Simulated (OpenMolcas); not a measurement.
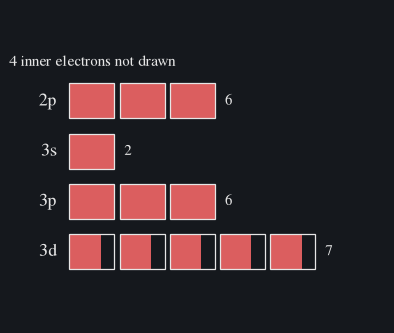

*The outer shells of the leading configuration of the lowest level: a box for each of the 2l + 1 orbitals, shaded by the share of the shell that is filled, with the electron count at the right.*

**Run report: Ni³⁺, multiconfigurational calculation**

- system: Ni³⁺, among 4 point charges of −0.98 e at 1.88 Å, tetrahedron (Td), whose field is part of the energies.
- method: state-averaged CASSCF, active space 7 electrons in the shell 3d, basis ANO-RCC-VTZP, DKH2 scalar Hamiltonian, spin-orbit coupling by RASSI with atomic mean-field integrals (OpenMolcas)

### Output (extracts)
```
--- SEWARD ---
Basis set label: NI.ANO-RCC...6S5P3D2F1G.

      Electronic valence basis set:
      ------------------
      Associated Effective Charge  28.000000 au
      Associated Actual Charge     28.000000 au
      Nuclear Model: Point charge

      Shell  nPrim  nBasis  Cartesian Spherical Contaminant
         s      21       6        X
         p      15       5        X
         d      10       3                 X
         f       6       2                 X
         g       4       1                 X
                  Relativistic Douglas-Kroll-Hess integrals:
                    - DKH order of Hamiltonian: 2
                    - DKH order of Properties : 0
                  Atomic mean-field integrals
--- RASSCF ---
Wave function specifications:
      -----------------------------

      Number of closed shell electrons          18
      Number of electrons in active shells       7
      Max number of holes in RAS1 space          0
      Max nr of electrons in RAS3 space          0
      Number of inactive orbitals                9
      Number of active orbitals                  5
      Number of secondary orbitals              45
      Spin quantum number                      1.5
      State symmetry                             1
Orbital specifications:
      -----------------------

      Symmetry species                           1
                                                 a
      Frozen orbitals                            0
      Inactive orbitals                          9
      Active orbitals                            5
      RAS1 orbitals                              0
      RAS2 orbitals                              5
      RAS3 orbitals                              0
      Secondary orbitals                        45
      Deleted orbitals                           0
      Number of basis functions                 59
      Number of CSFs                            10
      Number of root(s) required                10
      Iter CI   SX   CI       RASSCF       Energy    max ROT     max BLB   max BLB  Level Ln srch  Step   QN
          iter iter root      energy       change     param      element    value   shift minimum  type update
 Nr of preliminary CI iterations:   1
      Total energies have been shifted. Add                -1000.00 au
        1   1   10    0  -519.83728873    0.00E+00  -1.67E-01*  13  30 1  6.29E-01*  0.00   0.00    SX    NO
        2   1   12    0  -520.20073055   -3.63E-01* -5.11E-02    8  22 1  4.08E-01*  0.00   0.00    SX    NO
        3   1   12    0  -520.25496105   -5.42E-02* -5.16E-02    9  23 1 -2.22E-01*  0.00   0.00    SX    NO
        4   1   12    0  -520.27524800   -2.03E-02*  3.63E-02    9  23 1  1.65E-01*  0.00   0.00    SX    NO
        5   1   12    0  -520.28399059   -8.74E-03*  1.44E-02    9  23 1 -1.18E-01*  0.00   0.58    LS   YES
        6   1   10    0  -520.29453902   -1.05E-02* -1.81E-03   14  31 1  6.97E-03*  0.00   1.07    QN   YES
        7   1    8    0  -520.29459938   -6.04E-05*  3.93E-05    9  23 1  3.97E-04*  0.00   0.98    QN   YES
        8   1    7    0  -520.29459948   -1.02E-07* -4.51E-06    9  23 1  5.25E-05   0.00   1.09    QN   YES
        9   1    4    0  -520.29459948   -1.67E-09  -6.29E-07   14  31 1  1.89E-06   0.00   1.05    QN   YES
      Convergence after  9 iterations
       10   1    4    0  -520.29459948   -9.32E-12  -6.29E-07    7  21 1 -1.89E-07   0.00   1.05    QN   YES
      Natural orbitals and occupation numbers for root  1
      sym 1:   1.000000   1.000000   2.000000   1.000000   2.000000
      Natural orbitals and occupation numbers for root  2
      sym 1:   1.000000   1.235813   1.764187   1.764187   1.235813
      Natural orbitals and occupation numbers for root  3
      sym 1:   1.000000   1.822440   1.822440   1.177560   1.177560
::    RASSCF root number  1 Total energy:  -1520.32755165
::    RASSCF root number  2 Total energy:  -1520.32457067
::    RASSCF root number  3 Total energy:  -1520.32457067
::    RASSCF root number  4 Total energy:  -1520.32457067
::    RASSCF root number  5 Total energy:  -1520.32219126
::    RASSCF root number  6 Total energy:  -1520.32219126
::    RASSCF root number  7 Total energy:  -1520.32219126
::    RASSCF root number  8 Total energy:  -1520.22605246
::    RASSCF root number  9 Total energy:  -1520.22605246
::    RASSCF root number 10 Total energy:  -1520.22605246
--- RASSCF ---
Wave function specifications:
      -----------------------------

      Number of closed shell electrons          18
      Number of electrons in active shells       7
      Max number of holes in RAS1 space          0
      Max nr of electrons in RAS3 space          0
      Number of inactive orbitals                9
      Number of active orbitals                  5
      Number of secondary orbitals              45
      Spin quantum number                      0.5
      State symmetry                             1
Orbital specifications:
      -----------------------

      Symmetry species                           1
                                                 a
      Frozen orbitals                            0
      Inactive orbitals                          9
      Active orbitals                            5
      RAS1 orbitals                              0
      RAS2 orbitals                              5
      RAS3 orbitals                              0
      Secondary orbitals                        45
      Deleted orbitals                           0
      Number of basis functions                 59
      Number of CSFs                            40
      Number of root(s) required                40
      Iter CI   SX   CI       RASSCF       Energy    max ROT     max BLB   max BLB  Level Ln srch  Step   QN
          iter iter root      energy       change     param      element    value   shift minimum  type update
 Nr of preliminary CI iterations:   1
      Total energies have been shifted. Add                -1000.00 au
        1   1   10    0  -520.15231907    0.00E+00  -5.81E-03   14  31 1 -1.51E-02*  0.00   0.00    SX    NO
        2   1   10    0  -520.15258022   -2.61E-04*  2.33E-03    7  21 1 -1.30E-02*  0.00   0.00    SX    NO
        3   1   10    0  -520.15262280   -4.26E-05*  1.87E-03    7  21 1  7.96E-03*  0.00   0.00    SX    NO
        4   1   10    0  -520.15264522   -2.24E-05* -1.38E-03    7  21 1 -6.29E-03*  0.00   0.00    SX    NO
        5   1    9    0  -520.15265795   -1.27E-05* -5.91E-04    7  21 1  4.69E-03*  0.00   0.57    LS   YES
        6   1    5    0  -520.15267454   -1.66E-05*  3.29E-06   14  36 1  1.80E-05   0.00   1.00    QN   YES
        7   1    4    0  -520.15267454   -7.21E-10   4.56E-07    6  17 1  4.92E-06   0.00   1.15    QN   YES
      Convergence after  7 iterations
        8   1    4    0  -520.15267454   -1.89E-11   4.56E-07    7  21 1 -1.89E-07   0.00   1.15    QN   YES
      Natural orbitals and occupation numbers for root  1
      sym 1:   1.333333   1.333333   1.500000   1.333333   1.500000
      Natural orbitals and occupation numbers for root  2
      sym 1:   1.234682   1.315078   1.463407   1.369284   1.617549
      Natural orbitals and occupation numbers for root  3
      sym 1:   1.378014   1.297618   1.617549   1.243412   1.463407
::    RASSCF root number  1 Total energy:  -1520.22531693
::    RASSCF root number  2 Total energy:  -1520.22528620
::    RASSCF root number  3 Total energy:  -1520.22528620
::    RASSCF root number  4 Total energy:  -1520.22525182
::    RASSCF root number  5 Total energy:  -1520.22525182
::    RASSCF root number  6 Total energy:  -1520.22525182
::    RASSCF root number  7 Total energy:  -1520.22451276
::    RASSCF root number  8 Total energy:  -1520.22451276
::    RASSCF root number  9 Total energy:  -1520.22451276
::    RASSCF root number 10 Total energy:  -1520.19409792
::    RASSCF root number 11 Total energy:  -1520.19409792
::    RASSCF root number 12 Total energy:  -1520.19409792
::    RASSCF root number 13 Total energy:  -1520.19292689
::    RASSCF root number 14 Total energy:  -1520.19292689
::    RASSCF root number 15 Total energy:  -1520.19292689
::    RASSCF root number 16 Total energy:  -1520.19167402
::    RASSCF root number 17 Total energy:  -1520.19167402
::    RASSCF root number 18 Total energy:  -1520.19161019
::    RASSCF root number 19 Total energy:  -1520.19161019
::    RASSCF root number 20 Total energy:  -1520.19161019
::    RASSCF root number 21 Total energy:  -1520.19132537
::    RASSCF root number 22 Total energy:  -1520.19132537
::    RASSCF root number 23 Total energy:  -1520.19132537
::    RASSCF root number 24 Total energy:  -1520.18099455
::    RASSCF root number 25 Total energy:  -1520.18099455
::    RASSCF root number 26 Total energy:  -1520.18099455
::    RASSCF root number 27 Total energy:  -1520.18025909
::    RASSCF root number 28 Total energy:  -1520.18025909
::    RASSCF root number 29 Total energy:  -1520.09539330
::    RASSCF root number 30 Total energy:  -1520.09502885
--- RASSI ---
SPIN-FREE ENERGIES:
  (Shifted by EMIN (a.u.) =      -1520.3275516498)

 SF State       Relative EMIN(au)   Rel lowest level(eV)    D:o, cm**(-1)      L_eff

     1             0.0000000000        0.0000000000              0.0000         3.0
     2             0.0029809775        0.0811165307            654.2489         3.0
     3             0.0029809775        0.0811165307            654.2489         3.0
     4             0.0029809775        0.0811165307            654.2489         3.0
     5             0.0053603852        0.1458635132           1176.4686         3.0
     6             0.0053603852        0.1458635132           1176.4686         3.0
     7             0.0053603852        0.1458635132           1176.4686         3.0
     8             0.1014991928        2.7619337397          22276.4979         1.0
     9             0.1014991928        2.7619337397          22276.4979         1.0
    10             0.1014991928        2.7619337397          22276.4979         1.0
    11             0.1022347198        2.7819484487          22437.9274         4.0
    12             0.1022654487        2.7827846238          22444.6717         4.0
    13             0.1022654487        2.7827846238          22444.6717         4.0
    14             0.1022998274        2.7837201176          22452.2169         4.0
    15             0.1022998274        2.7837201176          22452.2169         4.0
    16             0.1022998274        2.7837201176          22452.2169         4.0
    17             0.1030388939        2.8038311400          22614.4233         4.0
    18             0.1030388939        2.8038311400          22614.4233         4.0
    19             0.1030388939        2.8038311400          22614.4233         4.0
    20             0.1334537266        3.6314609006          29289.7075         4.0
    21             0.1334537266        3.6314609006          29289.7075         4.0
    22             0.1334537266        3.6314609006          29289.7075         4.0
    23             0.1346247590        3.6633263147          29546.7193         5.0
    24             0.1346247590        3.6633263147          29546.7193         5.0
    25             0.1346247590        3.6633263147          29546.7193         5.0
    26             0.1358776327        3.6974187468          29821.6934         5.0
    27             0.1358776327        3.6974187468          29821.6934         5.0
    28             0.1359414615        3.6991556163          29835.7022         4.4
    29             0.1359414615        3.6991556163          29835.7022         4.4
    30             0.1359414615        3.6991556163          29835.7022         4.4
    31             0.1362262813        3.7069059565          29898.2129         3.9
    32             0.1362262813        3.7069059565          29898.2129         3.9
    33             0.1362262813        3.7069059565          29898.2129         3.9
    34             0.1465571042        3.9880219690          32165.5664         2.1
    35             0.1465571042        3.9880219690          32165.5664         2.1
    36             0.1465571042        3.9880219690          32165.5664         2.1
    37             0.1472925549        4.0080346019          32326.9792         2.1
    38             0.1472925549        4.0080346019          32326.9792         2.1
    39             0.2321583517        6.3173505794          50952.8687         3.0
    40             0.2325228040        6.3272678308          51032.8567         3.0
Eigenvalues of complex Hamiltonian:
   -----------------------------------
  (Shifted by EMIN (a.u.) =      -1520.3275516498)

 SO State       Relative EMIN(au)   Rel lowest level(eV)    D:o, cm**(-1)     J-value

     1            -0.0035488660        0.0000000000              0.0000         3.5
     2            -0.0035488660        0.0000000000              0.0000         3.5
     3            -0.0035488660        0.0000000000              0.0000         3.7
     4            -0.0035488660        0.0000000000              0.0000         3.5
     5            -0.0013093218        0.0609411001            491.5231         4.0
     6            -0.0013093218        0.0609411001            491.5231         4.1
     7            -0.0013093218        0.0609411001            491.5231         3.1
     8            -0.0013093218        0.0609411001            491.5231         3.0
     9            -0.0005478477        0.0816618665            658.6474         3.6
    10            -0.0005478477        0.0816618665            658.6474         3.6
    11             0.0034495732        0.1904372297           1535.9798         3.0
    12             0.0034495732        0.1904372297           1535.9798         2.9
    13             0.0034495732        0.1904372297           1535.9798         2.7
    14             0.0034495732        0.1904372297           1535.9798         2.5
    15             0.0034756523        0.1911468794           1541.7036         2.7
    16             0.0034756523        0.1911468794           1541.7036         2.7
    17             0.0034951723        0.1916780467           1545.9877         2.8
    18             0.0034951723        0.1916780467           1545.9877         2.8
    19             0.0070008606        0.2870726841           2315.3973         1.8
    20             0.0070008606        0.2870726841           2315.3973         2.3
    21             0.0070008606        0.2870726841           2315.3973         1.7
    22             0.0070008606        0.2870726841           2315.3973         2.3
    23             0.0085142431        0.3282539189           2647.5464         2.0
    24             0.0085142431        0.3282539189           2647.5464         2.0
    25             0.0104923343        0.3820805224           3081.6872         1.6
    26             0.0104923343        0.3820805224           3081.6872         1.5
    27             0.0104923343        0.3820805224           3081.6872         1.0
    28             0.0104923343        0.3820805224           3081.6872         1.0
    29             0.0994659890        2.8031770086          22609.1473         3.6
    30             0.0994659890        2.8031770086          22609.1473         3.6
    31             0.0995692877        2.8059879085          22631.8188         2.6
    32             0.0995692877        2.8059879085          22631.8188         2.6
    33             0.0995692877        2.8059879085          22631.8188         2.3
    34             0.0995692877        2.8059879085          22631.8188         2.3
    35             0.0996143244        2.8072134197          22641.7032         2.0
    36             0.0996143244        2.8072134197          22641.7032         2.0
    37             0.0997085916        2.8097785595          22662.3924         2.8
    38             0.0997085916        2.8097785595          22662.3924         2.8
    39             0.0997085916        2.8097785595          22662.3924         3.6
    40             0.0997085916        2.8097785595          22662.3924         3.6
    41             0.1006583649        2.8356232072          22870.8436         3.9
Weights of the five most important spin-orbit-free states for each spin-orbit state.

 SO State  Total energy (au)           Spin-free states, spin, and weights
 -------------------------------------------------------------------------------------------------------
    1        -0.003549       1 1.5  0.5993    3 1.5  0.1918    2 1.5  0.0939    4 1.5  0.0690    7 1.5  0.0147
    2        -0.003549       1 1.5  0.5993    4 1.5  0.1725    2 1.5  0.0930    3 1.5  0.0892    6 1.5  0.0147
    3        -0.003549       1 1.5  0.5993    3 1.5  0.1497    2 1.5  0.1047    4 1.5  0.1004    7 1.5  0.0149
    4        -0.003549       1 1.5  0.5993    2 1.5  0.1814    4 1.5  0.1311    3 1.5  0.0423    6 1.5  0.0151
    5        -0.001309       2 1.5  0.2752    4 1.5  0.2088    5 1.5  0.1640    3 1.5  0.1567    6 1.5  0.1269
    6        -0.001309       2 1.5  0.2999    4 1.5  0.1757    3 1.5  0.1650    6 1.5  0.1462    7 1.5  0.1175
    7        -0.001309       3 1.5  0.2952    4 1.5  0.1878    2 1.5  0.1577    7 1.5  0.1566    6 1.5  0.1017
    8        -0.001309       4 1.5  0.2820    3 1.5  0.2373    7 1.5  0.1351    2 1.5  0.1214    5 1.5  0.1214
    9        -0.000548       7 1.5  0.2115    5 1.5  0.2115    6 1.5  0.2115    3 1.5  0.1209    4 1.5  0.1209
   10        -0.000548       5 1.5  0.2115    6 1.5  0.2115    7 1.5  0.2115    3 1.5  0.1209    2 1.5  0.1209
   11         0.003450       1 1.5  0.2675    7 1.5  0.2412    5 1.5  0.1656    6 1.5  0.1111    3 1.5  0.0928
   12         0.003450       1 1.5  0.2675    7 1.5  0.2263    6 1.5  0.1470    5 1.5  0.1446    2 1.5  0.0846
```

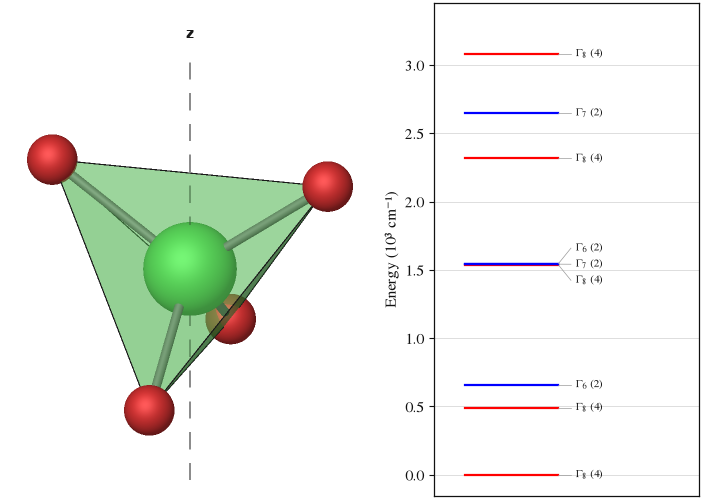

*Ni³⁺ (3d⁷) among 4 point charges of −0.98 e at 1.88 Å, arranged as: tetrahedron (Td), with its levels. Labels give the representation in O, Td, D4 or D3 as the site allows (double group for half-integer spin) where it could be assigned and, in brackets, the degeneracy; spin-free states, where drawn, share the zero of the spin-orbit levels.*

The ground level is Γ₈, 4-fold degenerate, 100 % from states of spin multiplicity 4. The next level lies at 492 cm⁻¹ (Γ₈).

### The input
```
&GATEWAY
Coord
1

Ni 0.0 0.0 0.0
Basis=ANO-RCC-VTZP
Group=NoSym
NoMove
AngMom=0.0 0.0 0.0
AMFI
XField
4 Angstrom 0
1.085419 1.085419 1.085419 -0.980000
1.085419 -1.085419 -1.085419 -0.980000
-1.085419 1.085419 -1.085419 -0.980000
-1.085419 -1.085419 1.085419 -0.980000
&SEWARD
&RASSCF
FileOrb=start.orb
Symmetry=1
Spin=4
nActEl=7 0 0
Inactive=9
Ras2=5
CIRoot=10 10 1
SDav=10
CIMx=300
Iter=120 100
PrWF=0.3
OrbListing=Nothing
MaxOrb=0
>>> COPY $Project.JobIph JOB001
&RASSCF
FileOrb=start.orb
Symmetry=1
Spin=2
nActEl=7 0 0
Inactive=9
Ras2=5
CIRoot=40 40 1
SDav=40
CIMx=300
Iter=120 100
PrWF=0.3
OrbListing=Nothing
MaxOrb=0
>>> COPY $Project.JobIph JOB002
&RASSI
NrOfJobIphs=2 10 40
1 2 3 4 5 6 7 8 9 10
1 2 3 4 5 6 7 8 9 10 11 12 13 14 15 16 17 18 19 20 21 22 23 24 25 26 27
28 29 30 31 32 33 34 35 36 37 38 39 40
IphNames
JOB001
JOB002
EJob
SpinOrbit
DIPRint=1.0
SOCoupling=1000.0
Subsets=2
Property=9
'ANGMOM' 1 'ANGMOM' 2 'ANGMOM' 3 'MLTPL  1' 1 'MLTPL  1' 2 'MLTPL  1' 3
'AMFI' 1 'AMFI' 2 'AMFI' 3
SOProperty=3
'ANGMOM' 1 'ANGMOM' 2 'ANGMOM' 3
```

The file start.orb holds starting orbitals from an earlier step. A driver script formed the levels outside the program, from RASSI's spin-orbit matrix and the active-space energies, averaged over the components of each term or state.

Run as:
```bash
OMP_NUM_THREADS=1 MOLCAS_MEM=1689 MOLCAS_PROJECT=a pymolcas a.inp > a.log  # once for each step of the input, in one work folder
```

### Results in brief

| quantity | value |
| --- | --- |
| outcome | converged |
| energy of the lowest spin-free term | −1520.32755 hartree |
| energy of the lowest spin-orbit level | −1520.33110 hartree |
| largest spread among components of a term | 0.0 cm⁻¹ |
| hardware | 1 thread of Arm Neoverse V2, 24 GiB of memory available, shared host |
| wall time | 10 s |

### Notes

Without dynamic correlation the splittings between terms come out too large, often by 20 to 50 %. Caveats: point charges lack covalency, field too small at true ligand charges.
